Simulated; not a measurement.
**Run report: C₃H₃F₃, geometry relaxation**

- system: C₃H₃F₃
- method: RKS PBE-D4/def2-SVP

The geometry: force-field start. Figures and captions count atoms from 1; the log counts them from 0 in places.

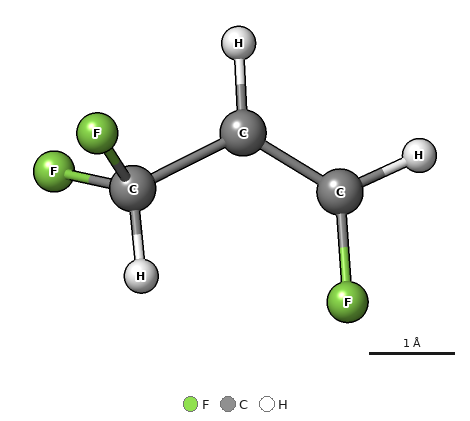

Figure 1. The input geometry (ball-and-stick view, seen at a tilt). Bond lengths as drawn: C–C 1.35 to 1.55 Å, C–F 1.32 to 1.35 Å and C–H 1.06 to 1.08 Å.

**Key numbers**

| quantity | value |
| --- | --- |
| outcome | converged |
| total energy | −11289.4074 eV |
| mean-field energy | −11289.2637 eV |
| dispersion energy | −0.1437 eV |
| SCF solution under orbital rotations | stable |
| largest force (length of the vector) at the end | 0.022 eV/Å |
| dipole moment | 2.06 D |
| hardware | 4 threads of AMD EPYC, 23 GiB of memory available, shared host |
| wall time | 4.1 s (CPU time 14 s) |
| peak memory | 0.15 GiB |

**Input**
```yaml
crystal:
  periodic: [false, false, false]
  atoms:
    - {symbol: F, position_ang: [-1.349600, -0.912400, 1.318400]}
    - {symbol: C, position_ang: [-0.085900, -0.489500, 1.340800]}
    - {symbol: C, position_ang: [0.518800, 0.082500, 0.275600]}
    - {symbol: C, position_ang: [-0.227600, 0.324800, -1.060100]}
    - {symbol: F, position_ang: [0.476500, -0.321000, -2.019800]}
    - {symbol: F, position_ang: [-0.161100, 1.605500, -1.353300]}
    - {symbol: H, position_ang: [0.387800, -0.635800, 2.300900]}
    - {symbol: H, position_ang: [1.542100, 0.432200, 0.315600]}
    - {symbol: H, position_ang: [-1.227000, -0.028600, -1.049100]}
basis:
  gaussian: {orbitals: def2-SVP}
hamiltonian: {xc: pbe, dispersion: d4}
relax: {f_tol: 0.03, max_steps: 200}
```

Command:
```bash
dft run in.yaml --threads 4 --pin off --events-out ev --progress --plain --max-ram 10444MiB
```

**Output**
```
Functional definition: PBE
  name "PBE"
  cite "Perdew, Burke & Ernzerhof, Phys. Rev. Lett. 77, 3865 (1996) doi:10.1103/PhysRevLett.77.3865"
  parent pbe
  parameter kappa = 0.804
  parameter beta = 0.06672455060314922
  exchange = pbe_x(kappa = kappa, mu = beta*pi^2/3)
  correlation = pbe_c(beta = beta)
1092 factors; their error is unknown
mean field evaluation 1: about -11284.2608 eV, gradient 4.6e1 eV
mean field evaluation 2: about -11279.2948 eV, gradient 6.1e1 eV
mean field evaluation 4: about -11289.1085 eV, gradient 3.6e0 eV
mean field evaluation 8: about -11289.1359 eV, gradient 1.5e-1 eV
mean field evaluation 16: about -11289.0628 eV, gradient 1.2e-3 eV
mean field -11289.06283898 eV, -414.8654073308 hartree, gradient 4.7e-5 eV, S^2 0.000000; 0 other end points of the search recorded, 0 dependent functions left out
the calculation of the forces begins
reference -11289.06286221 eV, -414.8654081847 hartree; 24, 24 occupied and 75, 75 virtual orbitals, 1092 factors
relax step   1: F+E_penalty+E_count = -11289.20670535 eV  Δ(F+E_penalty+E_count) = +0.000e0 eV  max|allowed force component| = 2.805e0 eV/Å  Δτ_max = 0.0000 Å  (29 SCF iters, accepted)
these checks for a lower state are left out or cut short: starts, cluster_reference, orbital_swaps, neighbouring_geometries, increment
1092 factors; their error is unknown
mean field -11289.22724871 eV, -414.8714492769 hartree, gradient 9.2e-6 eV, S^2 0.000000; 0 other end points of the search recorded, 0 dependent functions left out
the calculation of the forces begins
reference -11289.22727197 eV, -414.8714501317 hartree; 24, 24 occupied and 75, 75 virtual orbitals, 1092 factors
relax step   2: F+E_penalty+E_count = -11289.37084106 eV  Δ(F+E_penalty+E_count) = -1.641e-1 eV  max|allowed force component| = 1.011e0 eV/Å  Δτ_max = 0.0441 Å  (32 SCF iters, accepted)
these checks for a lower state are left out or cut short: starts, cluster_reference, orbital_swaps, neighbouring_geometries, increment
1092 factors; their error is unknown
mean field evaluation 32: about -11289.2455 eV, gradient 1.0e-5 eV
mean field -11289.24553051 eV, -414.8721211207 hartree, gradient 1.0e-5 eV, S^2 0.000000; 0 other end points of the search recorded, 0 dependent functions left out
the calculation of the forces begins
reference -11289.24555381 eV, -414.8721219771 hartree; 24, 24 occupied and 75, 75 virtual orbitals, 1092 factors
relax step   3: F+E_penalty+E_count = -11289.38930358 eV  Δ(F+E_penalty+E_count) = -1.846e-2 eV  max|allowed force component| = 5.007e-1 eV/Å  Δτ_max = 0.0556 Å  (30 SCF iters, accepted)
these checks for a lower state are left out or cut short: starts, cluster_reference, orbital_swaps, neighbouring_geometries, increment
1092 factors; their error is unknown
mean field -11289.26341258 eV, -414.8727782749 hartree, gradient 9.7e-6 eV, S^2 0.000000; 0 other end points of the search recorded, 0 dependent functions left out
the calculation of the forces begins
reference -11289.26343586 eV, -414.8727791302 hartree; 24, 24 occupied and 75, 75 virtual orbitals, 1092 factors
relax step   4: F+E_penalty+E_count = -11289.40715457 eV  Δ(F+E_penalty+E_count) = -1.785e-2 eV  max|allowed force component| = 5.286e-2 eV/Å  Δτ_max = 0.0380 Å  (30 SCF iters, accepted)
these checks for a lower state are left out or cut short: starts, cluster_reference, orbital_swaps, neighbouring_geometries, increment
1092 factors; their error is unknown
mean field -11289.26368741 eV, -414.8727883744 hartree, gradient 9.8e-6 eV, S^2 0.000000; 0 other end points of the search recorded, 0 dependent functions left out
the calculation of the forces begins
reference -11289.26371066 eV, -414.8727892289 hartree; 24, 24 occupied and 75, 75 virtual orbitals, 1092 factors
relax step   5: F+E_penalty+E_count = -11289.40737944 eV  Δ(F+E_penalty+E_count) = -2.249e-4 eV  max|allowed force component| = 2.134e-2 eV/Å  Δτ_max = 0.0068 Å  (32 SCF iters, accepted)
1092 factors; their error is unknown
mean field evaluation 64: about -11289.2637 eV, gradient 1.9e-3 eV
```

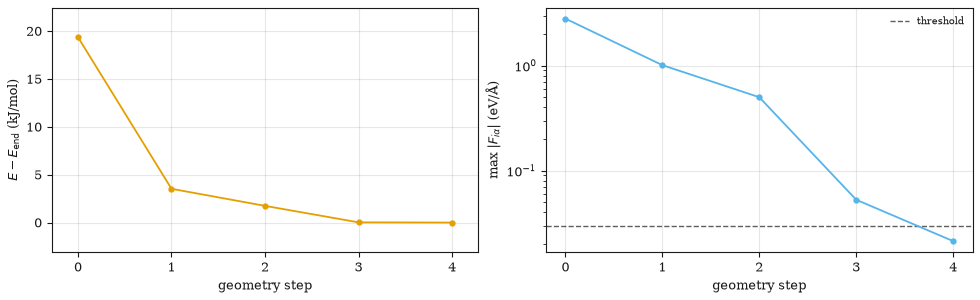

Figure 2. Progress of the relaxation, step by step (the first geometry is step 0 here and step 1 in the log).

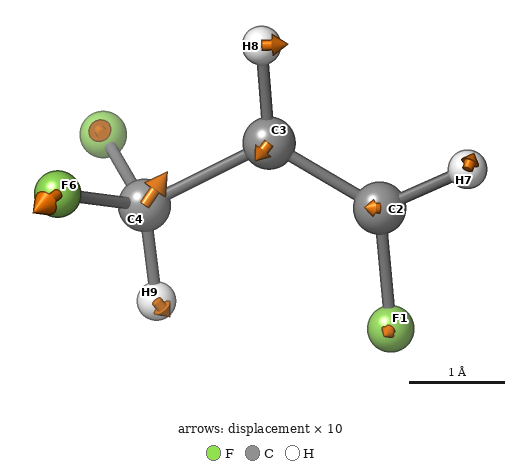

Figure 3. The starting structure with the displacements as orange arrows, magnified 10 times (ball-and-stick view, seen at a tilt). The two geometries are laid on each other by the best rigid fit. F6 moves most after the best rigid fit: 0.047 Å. By element the largest moves are F 0.047 Å, C 0.044 Å, H 0.029 Å. Distances before and after: C4–F6 1.316 → 1.373 Å, C3–C4 1.549 → 1.493 Å, C4–H9 1.060 → 1.112 Å, C2–H7 1.081 → 1.103 Å. Among the angles that change: F6–C4–H9 112.0° → 108.4°, C3–C4–F5 106.6° → 110.0°, C2–C3–H8 122.0° → 119.1°. Over 4 geometry steps the energy falls by 19.4 kJ/mol. Largest force component: 2.8 eV/Å at the start, 0.021 eV/Å at the end. (Atoms are counted from 1 in the order of the input.)

```
mean field -11289.26368741 eV, -414.8727883744 hartree, gradient 1.6e-5 eV, S^2 0.000000; 1 other end points of the search recorded, 0 dependent functions left out
the calculation of the forces begins
reference -11289.26371066 eV, -414.8727892289 hartree; 24, 24 occupied and 75, 75 virtual orbitals, 1092 factors
Total energy: -11289.40740269 eV, -414.8780698136 hartree
Atom 0 at    -1.358463    -0.902305     1.316404 Å, force    -0.002378    -0.001831     0.002337 eV/Å
Atom 1 at    -0.086348    -0.476042     1.329428 Å, force     0.000035    -0.004287     0.016816 eV/Å
Atom 2 at     0.498171     0.091081     0.264422 Å, force     0.012483     0.007434    -0.007637 eV/Å
Atom 3 at    -0.189955     0.310756    -1.042468 Å, force    -0.001131     0.005646    -0.019839 eV/Å
Atom 4 at     0.485467    -0.341423    -2.043620 Å, force     0.005031     0.000415     0.001825 eV/Å
Atom 5 at    -0.182949     1.646619    -1.357496 Å, force     0.004105     0.000361     0.003398 eV/Å
Atom 6 at     0.406091    -0.645873     2.301467 Å, force     0.002291     0.000513    -0.000962 eV/Å
Atom 7 at     1.545505     0.419254     0.341097 Å, force     0.000902    -0.002972     0.008304 eV/Å
Atom 8 at    -1.243519    -0.044366    -1.040234 Å, force    -0.021338    -0.005278    -0.004242 eV/Å
Dipole moment:     0.079437    -0.112901     0.405687 e Å
```

**Trajectory as extended XYZ (Å, eV, eV/Å), 5 frames, from step=1 to step=5**
```
9
Properties=species:S:1:pos:R:3:forces:R:3 step=1 energy=-11289.20671
F    -1.3496   -0.9124    1.3184   -0.3888  -0.1113  -0.0703
C    -0.0859   -0.4895    1.3408    0.5766   0.6115  -1.0463
C     0.5188    0.0825    0.2756   -1.9561  -0.3390  -0.3453
C    -0.2276    0.3248   -1.0601    2.8048  -1.0720   1.9633
F     0.4765   -0.3210   -2.0198    0.2234  -0.7258  -0.8873
F    -0.1611    1.6055   -1.3533   -0.3366   2.2437  -0.4450
H     0.3878   -0.6358    2.3009    0.3512  -0.1885   0.7281
H     1.5421    0.4322    0.3156    0.5757   0.1407   0.1153
H    -1.2270   -0.0286   -1.0491   -1.8503  -0.5592  -0.0126
9
Properties=species:S:1:pos:R:3:forces:R:3 step=2 energy=-11289.37084
F    -1.3604   -0.8972    1.3122   -0.1638  -0.0080   0.0122
C    -0.0936   -0.4668    1.3415    0.3215  -0.0269  -0.2457
C     0.5040    0.1009    0.2818   -0.5575   0.0448  -0.6496
C    -0.1964    0.3226   -1.0537    0.6977  -0.7268   1.0114
F     0.4776   -0.3395   -2.0419    0.1331  -0.1946  -0.1586
F    -0.1785    1.6271   -1.3718   -0.0881   0.9498  -0.2007
H     0.4047   -0.6765    2.2987    0.0125   0.0534   0.1540
H     1.5458    0.4341    0.3314    0.1738   0.0066   0.1426
H    -1.2292   -0.0470   -1.0292   -0.5291  -0.0983  -0.0657
9
Properties=species:S:1:pos:R:3:forces:R:3 step=3 energy=-11289.38930
F    -1.3659   -0.8892    1.3091    0.1127  -0.1396  -0.0478
C    -0.0767   -0.5102    1.3148   -0.1066   0.4246   0.5007
C     0.5044    0.0848    0.2649    0.1369   0.0440  -0.2335
C    -0.1872    0.3179   -1.0407   -0.1844  -0.3302   0.0472
F     0.4828   -0.3359   -2.0461    0.0208   0.0421  -0.0108
F    -0.1890    1.6486   -1.3543    0.0243   0.0781   0.0191
H     0.3938   -0.6244    2.3150   -0.0507  -0.1616  -0.2953
H     1.5521    0.4202    0.3334   -0.0494  -0.0664   0.0635
H    -1.2404   -0.0540   -1.0271    0.0964   0.1090  -0.0431
9
Properties=species:S:1:pos:R:3:forces:R:3 step=4 energy=-11289.40716
F    -1.3584   -0.9002    1.3118   -0.0395  -0.0181   0.0037
C    -0.0867   -0.4761    1.3282    0.0529   0.0135   0.0291
C     0.5006    0.0915    0.2646    0.0139   0.0116  -0.0098
C    -0.1897    0.3102   -1.0414    0.0121   0.0176  -0.0288
F     0.4838   -0.3407   -2.0447   -0.0007  -0.0162   0.0106
F    -0.1838    1.6457   -1.3590   -0.0071  -0.0006   0.0196
H     0.4032   -0.6472    2.3018   -0.0005   0.0036  -0.0132
H     1.5480    0.4209    0.3414   -0.0138  -0.0124   0.0105
H    -1.2430   -0.0463   -1.0337   -0.0171   0.0010  -0.0217
9
Properties=species:S:1:pos:R:3:forces:R:3 step=5 energy=-11289.40738
F    -1.3585   -0.9023    1.3164   -0.0024  -0.0018   0.0023
C    -0.0863   -0.4760    1.3294    0.0000  -0.0043   0.0168
C     0.4982    0.0911    0.2644    0.0125   0.0074  -0.0076
C    -0.1900    0.3108   -1.0425   -0.0011   0.0056  -0.0198
F     0.4855   -0.3414   -2.0436    0.0050   0.0004   0.0018
F    -0.1829    1.6466   -1.3575    0.0041   0.0004   0.0034
H     0.4061   -0.6459    2.3015    0.0023   0.0005  -0.0010
H     1.5455    0.4193    0.3411    0.0009  -0.0030   0.0083
H    -1.2435   -0.0444   -1.0402   -0.0213  -0.0053  -0.0042
```

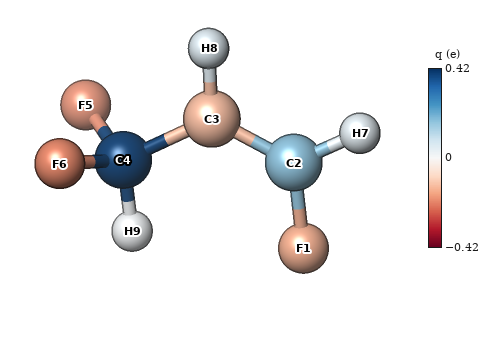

Figure 4. Mulliken charges, as the colour of each atom (ball-and-stick view, seen at a tilt; atoms are numbered from 1 in the order of the input; Mulliken charges depend strongly on the basis). By element: F −0.20 to −0.15, C −0.13 to +0.40 and H +0.01 to +0.05 e.
